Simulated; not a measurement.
# C₂H₇Ge radical: a spread of methods and bases

Aim: run C₂H₇Ge radical under a spread of inputs, and see what each costs and gives.

The runs use an electronic-structure code, Gaussian basis; the settings change from run to run.

### Step 1. The geometry

The structure was relaxed beforehand with PBE0-D4 in a triple-zeta def2 set.

SMILES `[CH3][GeH][CH3]`, 10 atoms, charge 0, spin multiplicity 2.

Atoms are counted from 1 here; the program's logs count them from 0.

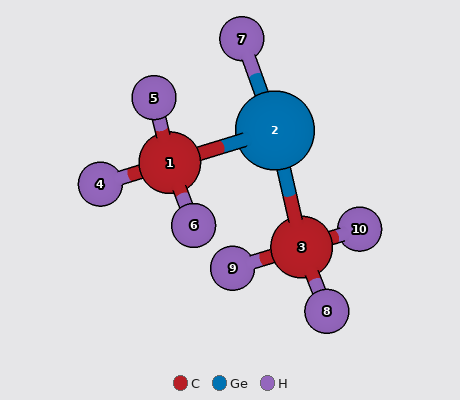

The structure; carbon red, germanium blue, hydrogen purple; atoms are numbered from 1 in the order of the file.

### Step 2. B2PLYP/aug-cc-pVDZ

Options: charge -1, multiplicity 1, unrestricted orbitals, high accuracy.

The input, in.yaml:

```yaml
crystal:
  periodic: [false, false, false]
  atoms:
    - {symbol: C, position_ang: [-1.196461, 0.872859, -0.659740]}
    - {symbol: Ge, position_ang: [0.709689, 0.505296, -0.363257]}
    - {symbol: C, position_ang: [0.942211, -0.870243, 1.018878]}
    - {symbol: H, position_ang: [-1.703480, -0.044692, -0.971090]}
    - {symbol: H, position_ang: [-1.327332, 1.624873, -1.437967]}
    - {symbol: H, position_ang: [-1.660798, 1.232947, 0.259049]}
    - {symbol: H, position_ang: [1.371578, 0.041149, -1.688888]}
    - {symbol: H, position_ang: [0.502252, -0.539926, 1.960574]}
    - {symbol: H, position_ang: [0.445825, -1.793025, 0.705882]}
    - {symbol: H, position_ang: [1.999715, -1.080441, 1.179458]}
basis:
  gaussian: {orbitals: aug-cc-pVDZ}
total_charge: -1
magnetization: {spin_polarized: true, initial_magnetization: 0}
hamiltonian: {xc: {name: B2PLYP}}
accuracy: high
output: {forces: true}
```

The run is started by

```console
$ dft run in.yaml --threads 4 --pin off --events-out ev --progress --plain --max-ram 10444MiB
```

What it wrote:

```text
Functional definition: B2PLYP
  name "B2PLYP"
  cite "Grimme, J. Chem. Phys. 124, 034108 (2006) doi:10.1063/1.2148954"
  cite "Becke, Phys. Rev. A 38, 3098 (1988) doi:10.1103/PhysRevA.38.3098"
  cite "Lee, Yang & Parr, Phys. Rev. B 37, 785 (1988) doi:10.1103/PhysRevB.37.785"
  parameter a = 0.53
  parameter c = 0.27
  exchange = (1 - a)*b88_x + a*exact_x
  correlation = (1 - c)*lyp_c + c*(mp2_os + mp2_ss)
2888 factors; integrals over basis functions are off by at most 4.4e-9 eV
mean field evaluation 1: about -58683.9085 eV, gradient 2.6e1 eV
mean field evaluation 2: about -58683.9057 eV, gradient 2.6e1 eV
mean field evaluation 4: about -58687.3021 eV, gradient 1.9e0 eV
mean field evaluation 8: about -58687.3346 eV, gradient 6.7e-2 eV
mean field evaluation 16: about -58687.3347 eV, gradient 4.6e-5 eV
mean field evaluation 32: about -58686.5034 eV, gradient 4.6e0 eV
mean field -58687.33469572 eV, -2156.7197703636 hartree, gradient 4.8e-8 eV, S^2 0.000000; 2 other end points of the search recorded, 0 dependent functions left out
11 core orbitals not correlated: weight in the atoms' cores, before any rotation towards them, 1.000 or more for the frozen orbitals, at most 0.000 for the correlated occupied ones
reference -58687.33471871 eV, -2156.7197712082 hartree; 15, 15 occupied and 119, 119 virtual orbitals, 2888 factors
second order -15.38424701 eV of doubles, -0.00000000 eV of singles
the calculation of the forces begins
Total energy: -58691.48846540 eV, -2156.8724185837 hartree
Atom 0 at    -1.196461     0.872859    -0.659740 Å, force    -0.503482    -0.790761    -0.261713 eV/Å
Atom 1 at     0.709689     0.505296    -0.363257 Å, force     1.846088     2.911609     0.668835 eV/Å
Atom 2 at     0.942211    -0.870243     1.018878 Å, force    -0.443279    -0.839098    -0.220024 eV/Å
Atom 3 at    -1.703480    -0.044692    -0.971090 Å, force    -0.645806    -0.285627    -0.169958 eV/Å
Atom 4 at    -1.327332     1.624873    -1.437967 Å, force     0.029246     0.211354    -0.181878 eV/Å
Atom 5 at    -1.660798     1.232947     0.259049 Å, force    -0.037824     0.111136     0.229976 eV/Å
Atom 6 at     1.371578     0.041149    -1.688888 Å, force    -0.272597    -0.799644    -0.482214 eV/Å
Atom 7 at     0.502252    -0.539926     1.960574 Å, force    -0.085744     0.147489     0.195523 eV/Å
Atom 8 at     0.445825    -1.793025     0.705882 Å, force    -0.165056    -0.676473     0.205762 eV/Å
Atom 9 at     1.999715    -1.080441     1.179458 Å, force     0.278454     0.010016     0.015690 eV/Å
Dipole moment:    -0.456527    -0.581358    -0.021483 e Å
```

It took 40 s on 4 threads of Arm Neoverse V1, shared host; peak memory 1.2 GiB.

Largest force 3.512 eV/Å, ⟨S²⟩ 0.000.

### Step 3. LC-wPBE/def2-mTZVP

Options: atoms shaken by 0.08 Å, a point charge of -1.00 e beside it.

The input, in.yaml:

```yaml
crystal:
  periodic: [false, false, false]
  atoms:
    - {symbol: C, position_ang: [-1.154472, 0.879746, -0.663782]}
    - {symbol: Ge, position_ang: [0.701578, 0.500586, -0.384842]}
    - {symbol: C, position_ang: [0.929275, -1.031044, 1.082029]}
    - {symbol: H, position_ang: [-1.803884, 0.081432, -0.948615]}
    - {symbol: H, position_ang: [-1.242359, 1.528586, -1.511395]}
    - {symbol: H, position_ang: [-1.569592, 1.135702, 0.164551]}
    - {symbol: H, position_ang: [1.216175, -0.008283, -1.746199]}
    - {symbol: H, position_ang: [0.540334, -0.520820, 1.978554]}
    - {symbol: H, position_ang: [0.563002, -1.731346, 0.751992]}
    - {symbol: H, position_ang: [1.893928, -0.921121, 1.171481]}
basis:
  gaussian: {orbitals: def2-mTZVP, point_charges: [{charge: -1.00, position_ang: [6.495, 0.086, 0.987]}]}
magnetization: {spin_polarized: true, initial_magnetization: 1}
hamiltonian: {xc: {name: LC-wPBE}}
output: {forces: true}
```

Same command.

What it wrote:

```text
Functional definition: LC-wPBE
  name "LC-wPBE"
  cite "Vydrov & Scuseria, J. Chem. Phys. 125, 234109 (2006) doi:10.1063/1.2409292"
  cite "Heyd & Scuseria, J. Chem. Phys. 120, 7274 (2004) doi:10.1063/1.1668634"
  cite "Ernzerhof & Perdew, J. Chem. Phys. 109, 3313 (1998) doi:10.1063/1.476928"
  cite "Perdew, Burke & Ernzerhof, Phys. Rev. Lett. 77, 3865 (1996) doi:10.1103/PhysRevLett.77.3865"
  parent pbe
  parameter omega = 0.4/bohr
  exchange = pbe_x_sr(omega) + exact_x_lr(omega)
  correlation = pbe_c
1019 factors; their error is unknown
350 factors; integrals over basis functions are off by at most 5.9e-6 eV
mean field evaluation 1: about -58687.5126 eV, gradient 4.2e1 eV
mean field evaluation 2: about -58690.5783 eV, gradient 3.3e1 eV
mean field evaluation 4: about -58694.6185 eV, gradient 1.7e0 eV
mean field evaluation 8: about -58694.6404 eV, gradient 1.3e-1 eV
mean field evaluation 16: about -58694.5783 eV, gradient 4.2e-4 eV
mean field -58694.57827323 eV, -2156.9859669270 hartree, gradient 5.9e-5 eV, S^2 0.751878; 0 other end points of the search recorded, 0 dependent functions left out
the calculation of the forces begins
reference -58694.57827323 eV, -2156.9859669273 hartree; 26, 25 occupied and 69, 70 virtual orbitals, 1019 factors
Total energy: -58694.57827323 eV, -2156.9859669273 hartree
Atom 0 at    -1.154472     0.879746    -0.663782 Å, force     1.981763    -1.901189    -4.811846 eV/Å
Atom 1 at     0.701578     0.500586    -0.384842 Å, force     0.388430    -2.016551     0.967049 eV/Å
Atom 2 at     0.929275    -1.031044     1.082029 Å, force     1.889836    16.470786     4.285352 eV/Å
Atom 3 at    -1.803884     0.081432    -0.948615 Å, force     0.095443    -1.415184    -0.448441 eV/Å
Atom 4 at    -1.242359     1.528586    -1.511395 Å, force    -0.236000     1.113108    -0.004001 eV/Å
Atom 5 at    -1.569592     1.135702     0.164551 Å, force    -2.651421     2.843804     5.293258 eV/Å
Atom 6 at     1.216175    -0.008283    -1.746199 Å, force     0.231053     0.055840     0.009487 eV/Å
Atom 7 at     0.540334    -0.520820     1.978554 Å, force    -0.458000    -0.922282    -0.257415 eV/Å
Atom 8 at     0.563002    -1.731346     0.751992 Å, force    -6.721453   -13.537557    -5.555754 eV/Å
Atom 9 at     1.893928    -0.921121     1.171481 Å, force     5.511243    -0.688132     0.518791 eV/Å
Dipole moment:     0.072748     0.012504     0.081477 e Å
```

Run time: 1.8 s. Hardware: 4 threads of Arm Neoverse V1, shared host.

Largest force 17.124 eV/Å, dipole 0.53 D, ⟨S²⟩ 0.752.

### Step 4. BHLYP/STO-3G

The input, in.yaml:

```yaml
crystal:
  periodic: [false, false, false]
  atoms:
    - {symbol: C, position_ang: [-1.196461, 0.872859, -0.659740]}
    - {symbol: Ge, position_ang: [0.709689, 0.505296, -0.363257]}
    - {symbol: C, position_ang: [0.942211, -0.870243, 1.018878]}
    - {symbol: H, position_ang: [-1.703480, -0.044692, -0.971090]}
    - {symbol: H, position_ang: [-1.327332, 1.624873, -1.437967]}
    - {symbol: H, position_ang: [-1.660798, 1.232947, 0.259049]}
    - {symbol: H, position_ang: [1.371578, 0.041149, -1.688888]}
    - {symbol: H, position_ang: [0.502252, -0.539926, 1.960574]}
    - {symbol: H, position_ang: [0.445825, -1.793025, 0.705882]}
    - {symbol: H, position_ang: [1.999715, -1.080441, 1.179458]}
basis:
  gaussian: {orbitals: STO-3G}
magnetization: {spin_polarized: true, initial_magnetization: 1}
hamiltonian: {xc: {name: BHLYP}}
```

Launched as before.

What it wrote:

```text
Functional definition: BHLYP
  name "BHLYP"
  cite "Becke, J. Chem. Phys. 98, 1372 (1993) doi:10.1063/1.464304"
  cite "Becke, Phys. Rev. A 38, 3098 (1988) doi:10.1103/PhysRevA.38.3098"
  cite "Lee, Yang & Parr, Phys. Rev. B 37, 785 (1988) doi:10.1103/PhysRevB.37.785"
  parameter a = 0.5
  exchange = (1 - a)*b88_x + a*exact_x
  correlation = lyp_c
414 factors; integrals over basis functions are off by at most 3.7e-5 eV
mean field evaluation 1: about -58028.5479 eV, gradient 5.2e0 eV
mean field evaluation 2: about -58028.8130 eV, gradient 1.5e0 eV
mean field evaluation 4: about -58028.8365 eV, gradient 1.5e-1 eV
mean field evaluation 8: about -58028.8315 eV, gradient 3.8e-3 eV
mean field -58028.83147764 eV, -2132.5202234486 hartree, gradient 4.7e-5 eV, S^2 0.750499; 0 other end points of the search recorded, 0 dependent functions left out
reference -58028.83160666 eV, -2132.5202281901 hartree; 26, 25 occupied and 9, 10 virtual orbitals, 414 factors
Total energy: -58028.83160666 eV, -2132.5202281901 hartree
```

Wall time 0.6 s (4 threads of Arm Neoverse V1, shared host).

⟨S²⟩ 0.750.

### Step 5. CAM-B3LYP/cc-pVTZ

Options: charge +1, multiplicity 1, atoms shaken by 0.03 Å, D4 dispersion, the search for lower states set to off.

The input, in.yaml:

```yaml
crystal:
  periodic: [false, false, false]
  atoms:
    - {symbol: C, position_ang: [-1.187035, 0.877494, -0.653520]}
    - {symbol: Ge, position_ang: [0.683382, 0.530052, -0.330657]}
    - {symbol: C, position_ang: [0.924420, -0.838870, 1.014334]}
    - {symbol: H, position_ang: [-1.697068, -0.043301, -0.917272]}
    - {symbol: H, position_ang: [-1.347975, 1.625397, -1.390677]}
    - {symbol: H, position_ang: [-1.634288, 1.229419, 0.245793]}
    - {symbol: H, position_ang: [1.398958, 0.099360, -1.654182]}
    - {symbol: H, position_ang: [0.473160, -0.528434, 1.948265]}
    - {symbol: H, position_ang: [0.414408, -1.791875, 0.700728]}
    - {symbol: H, position_ang: [2.025266, -1.050637, 1.180288]}
basis:
  gaussian: {orbitals: cc-pVTZ}
total_charge: 1
hamiltonian: {xc: {name: CAM-B3LYP}, dispersion: d4}
scf: {lower_state_search: off}
```

Launched as before.

What it wrote:

```text
Functional definition: CAM-B3LYP
  name "CAM-B3LYP"
  cite "Yanai, Tew & Handy, Chem. Phys. Lett. 393, 51 (2004) doi:10.1016/j.cplett.2004.06.011"
  cite "Iikura, Tsuneda, Yanai & Hirao, J. Chem. Phys. 115, 3540 (2001) doi:10.1063/1.1383587"
  cite "Becke, Phys. Rev. A 38, 3098 (1988) doi:10.1103/PhysRevA.38.3098"
  cite "Lee, Yang & Parr, Phys. Rev. B 37, 785 (1988) doi:10.1103/PhysRevB.37.785"
  cite "Vosko, Wilk & Nusair, Can. J. Phys. 58, 1200 (1980) doi:10.1139/p80-159"
  parameter alpha = 0.19
  parameter beta = 0.46
  parameter omega = 0.33/bohr
  parameter ac = 0.81
  # Exact exchange under (alpha + beta erf(omega r))/r, Becke's under what is left of 1/r.
  exchange = (1 - alpha - beta)*b88_x + beta*b88_x_sr(omega) + alpha*exact_x + beta*exact_x_lr(omega)
  correlation = (1 - ac)*vwn5_c + ac*lyp_c
these checks for a lower state are left out or cut short: stability, starts, cluster_reference, orbital_swaps, neighbouring_geometries, increment
1155 factors; their error is unknown
308 factors; integrals over basis functions are off by at most 9.1e-6 eV
mean field evaluation 1: about -58687.3847 eV, gradient 8.1e1 eV
mean field evaluation 2: about -58685.9899 eV, gradient 7.8e1 eV
mean field evaluation 4: about -58701.4473 eV, gradient 2.6e0 eV
mean field evaluation 8: about -58701.4563 eV, gradient 2.7e-2 eV
mean field evaluation 16: about -58701.6010 eV, gradient 4.4e-5 eV
mean field -58701.60103944 eV, -2157.2440488251 hartree, gradient 3.4e-6 eV, S^2 0.000000; 0 other end points of the search recorded, 0 dependent functions left out
reference -58701.60116010 eV, -2157.2440532592 hartree; 25, 25 occupied and 176, 176 virtual orbitals, 1155 factors
Total energy: -58701.71351211 eV, -2157.2481821196 hartree
Checks for a lower state left out: stability, starts, cluster_reference, orbital_swaps, neighbouring_geometries, increment
```

Wall time 1.4 s (4 threads of Arm Neoverse V1, shared host); peak memory 0.39 GiB.

### Step 6. wB97M-V/def2-SVPD

Options: restricted open-shell orbitals, density fitting with def2-universal-jkfit, relativity set to none.

The input, in.yaml:

```yaml
crystal:
  periodic: [false, false, false]
  atoms:
    - {symbol: C, position_ang: [-1.196461, 0.872859, -0.659740]}
    - {symbol: Ge, position_ang: [0.709689, 0.505296, -0.363257]}
    - {symbol: C, position_ang: [0.942211, -0.870243, 1.018878]}
    - {symbol: H, position_ang: [-1.703480, -0.044692, -0.971090]}
    - {symbol: H, position_ang: [-1.327332, 1.624873, -1.437967]}
    - {symbol: H, position_ang: [-1.660798, 1.232947, 0.259049]}
    - {symbol: H, position_ang: [1.371578, 0.041149, -1.688888]}
    - {symbol: H, position_ang: [0.502252, -0.539926, 1.960574]}
    - {symbol: H, position_ang: [0.445825, -1.793025, 0.705882]}
    - {symbol: H, position_ang: [1.999715, -1.080441, 1.179458]}
basis:
  gaussian: {orbitals: def2-SVPD, fitting: {mean_field: def2-universal-jkfit}}
magnetization: {spin_polarized: false, initial_magnetization: 1}
hamiltonian: {xc: {name: wB97M-V}, pseudopotentials: {relativity: none}}
output: {forces: true}
```

Same command.

What it wrote:

```text
Functional definition: wB97M-V
  name "wB97M-V"
  cite "Mardirossian & Head-Gordon, J. Chem. Phys. 144, 214110 (2016) doi:10.1063/1.4952647"
  cite "Becke, J. Chem. Phys. 107, 8554 (1997) doi:10.1063/1.475007"
  cite "Vydrov & Van Voorhis, J. Chem. Phys. 133, 244103 (2010) doi:10.1063/1.3521275"
  # Of w^i u^j: cxij and so on, Table III.
  parameter omega = 0.3/bohr
  parameter cx = 0.15
  parameter cx01 = 1.007
  parameter cx10 = 0.259
  parameter css00 = 0.443
  parameter css04 = -1.437
  parameter css10 = -4.535
  parameter css20 = -3.390
  parameter css43 = 4.278
  parameter cos00 = 1.000
  parameter cos10 = 1.358
  parameter cos20 = 2.924
  parameter cos21 = -8.812
  parameter cos60 = -1.390
  parameter cos61 = 9.142
  parameter b = 6.0
  parameter c = 0.01
  gx(w, u) = 1 - cx + cx01*u + cx10*w
  gss(w, u) = css00 + css04*u^4 + css10*w + css20*w^2 + css43*w^4*u^3
  gos(w, u) = cos00 + cos10*w + (cos20 + cos21*u)*w^2 + (cos60 + cos61*u)*w^6
  exchange = spin_sum(e_x_unif_sr(omega)*gx(b97_w, b97_u_x)) + cx*exact_x_sr(omega) + exact_x_lr(omega)
  correlation = spin_sum(e_c_pw_mod_same_spin*gss(b97_w, b97_u_same))
      + integral(e_c_pw_mod_opposite_spin*gos(b97_w_opposite, b97_u_opposite)) + vv10(b, c)
542 factors; integrals over basis functions are off by at most 3.6e-1 eV
542 factors; integrals over basis functions are off by at most 2.6e-5 eV
mean field evaluation 1: about -58687.8299 eV, gradient 4.2e1 eV
mean field evaluation 2: about -58687.8353 eV, gradient 4.2e1 eV
mean field evaluation 4: about -58692.0507 eV, gradient 2.7e0 eV
mean field evaluation 8: about -58692.0684 eV, gradient 4.8e-2 eV
mean field -58692.06841751 eV, -2156.8937314306 hartree, gradient 8.6e-5 eV, S^2 0.750000; 0 other end points of the search recorded, 0 dependent functions left out
the calculation of the forces begins
reference -58692.06846916 eV, -2156.8937333287 hartree; 26, 25 occupied and 108, 109 virtual orbitals, 542 factors
Total energy: -58692.06846916 eV, -2156.8937333287 hartree
Atom 0 at    -1.196461     0.872859    -0.659740 Å, force     0.313821    -0.071490     0.032497 eV/Å
Atom 1 at     0.709689     0.505296    -0.363257 Å, force     0.052509     0.015683    -0.051332 eV/Å
Atom 2 at     0.942211    -0.870243     1.018878 Å, force    -0.034460     0.212628    -0.241827 eV/Å
Atom 3 at    -1.703480    -0.044692    -0.971090 Å, force    -0.126320    -0.175627    -0.060476 eV/Å
Atom 4 at    -1.327332     1.624873    -1.437967 Å, force    -0.057970     0.155603    -0.160312 eV/Å
Atom 5 at    -1.660798     1.232947     0.259049 Å, force    -0.130049     0.076737     0.186924 eV/Å
Atom 6 at     1.371578     0.041149    -1.688888 Å, force    -0.042544     0.006303     0.061755 eV/Å
Atom 7 at     0.502252    -0.539926     1.960574 Å, force    -0.091129     0.043559     0.217823 eV/Å
Atom 8 at     0.445825    -1.793025     0.705882 Å, force    -0.098499    -0.198013    -0.039726 eV/Å
Atom 9 at     1.999715    -1.080441     1.179458 Å, force     0.214641    -0.065381     0.054674 eV/Å
Dipole moment:    -0.117228    -0.067243     0.079703 e Å
```

Run time: 8.5 s. Hardware: 4 threads of Arm Neoverse V1, shared host; peak memory 0.52 GiB.

Largest force 0.324 eV/Å, dipole 0.75 D.

### Step 7. rPW86-PBE/aug-cc-pVTZ

Options: restricted open-shell orbitals, atoms shaken by 0.15 Å.

The input, in.yaml:

```yaml
crystal:
  periodic: [false, false, false]
  atoms:
    - {symbol: C, position_ang: [-1.124402, 1.037610, -0.710368]}
    - {symbol: Ge, position_ang: [0.607106, 0.674881, -0.355880]}
    - {symbol: C, position_ang: [1.144792, -0.954925, 1.022588]}
    - {symbol: H, position_ang: [-1.475927, 0.008250, -0.828597]}
    - {symbol: H, position_ang: [-1.407063, 1.496913, -1.470148]}
    - {symbol: H, position_ang: [-1.648141, 1.471338, 0.361465]}
    - {symbol: H, position_ang: [1.156372, 0.111168, -1.802994]}
    - {symbol: H, position_ang: [0.443966, -0.090311, 2.051167]}
    - {symbol: H, position_ang: [0.346006, -1.725276, 0.434966]}
    - {symbol: H, position_ang: [2.031524, -0.968022, 1.434278]}
basis:
  gaussian: {orbitals: aug-cc-pVTZ}
magnetization: {spin_polarized: false, initial_magnetization: 1}
hamiltonian: {xc: {name: rPW86-PBE}}
output: {forces: true}
```

Same command.

What it wrote:

```text
Functional definition: rPW86-PBE
  name "rPW86-PBE"
  cite "Murray, Lee & Langreth, J. Chem. Theory Comput. 5, 2754 (2009) doi:10.1021/ct900365q"
  cite "Perdew, Burke & Ernzerhof, Phys. Rev. Lett. 77, 3865 (1996) doi:10.1103/PhysRevLett.77.3865"
  parent pbe
  exchange = rpw86_x
  correlation = pbe_c
1277 factors; their error is unknown
mean field evaluation 1: about -58707.2851 eV, gradient 1.0e2 eV
mean field evaluation 2: about -58661.5562 eV, gradient 1.3e2 eV
mean field evaluation 4: about -58727.9107 eV, gradient 3.0e1 eV
mean field evaluation 8: about -58730.5598 eV, gradient 1.3e-1 eV
mean field evaluation 16: about -58730.5283 eV, gradient 1.3e-2 eV
mean field evaluation 32: about -58703.7937 eV, gradient 8.8e1 eV
mean field -58730.52830879 eV, -2158.3071063663 hartree, gradient 5.4e-5 eV, S^2 0.750000; 2 other end points of the search recorded, 0 dependent functions left out
the calculation of the forces begins
reference -58730.52848674 eV, -2158.3071129055 hartree; 26, 25 occupied and 286, 287 virtual orbitals, 1277 factors
Total energy: -58730.52848674 eV, -2158.3071129055 hartree
Atom 0 at    -1.124402     1.037610    -0.710368 Å, force    -2.393523    -3.317945     9.609985 eV/Å
Atom 1 at     0.607106     0.674881    -0.355880 Å, force     5.771784    -1.197999    -0.165574 eV/Å
Atom 2 at     1.144792    -0.954925     1.022588 Å, force   -10.299741     3.340303    -1.946719 eV/Å
Atom 3 at    -1.475927     0.008250    -0.828597 Å, force    -0.691998    -0.210521     0.111559 eV/Å
Atom 4 at    -1.407063     1.496913    -1.470148 Å, force    -2.123005     4.573508    -6.630346 eV/Å
Atom 5 at    -1.648141     1.471338     0.361465 Å, force     1.023217    -1.040379    -3.036695 eV/Å
Atom 6 at     1.156372     0.111168    -1.802994 Å, force    -0.153683     0.316420     0.573204 eV/Å
Atom 7 at     0.443966    -0.090311     2.051167 Å, force     1.461457    -2.957961    -2.389156 eV/Å
Atom 8 at     0.346006    -1.725276     0.434966 Å, force     2.741154     1.364209     2.474879 eV/Å
Atom 9 at     2.031524    -0.968022     1.434278 Å, force     4.664338    -0.869634     1.398864 eV/Å
Dipole moment:    -0.265486    -0.020323     0.030721 e Å
```

It took 24 s on 4 threads of Arm Neoverse V1, shared host; peak memory 0.92 GiB.

Largest force 11.001 eV/Å, dipole 1.29 D.

[end of part 1 of 2]
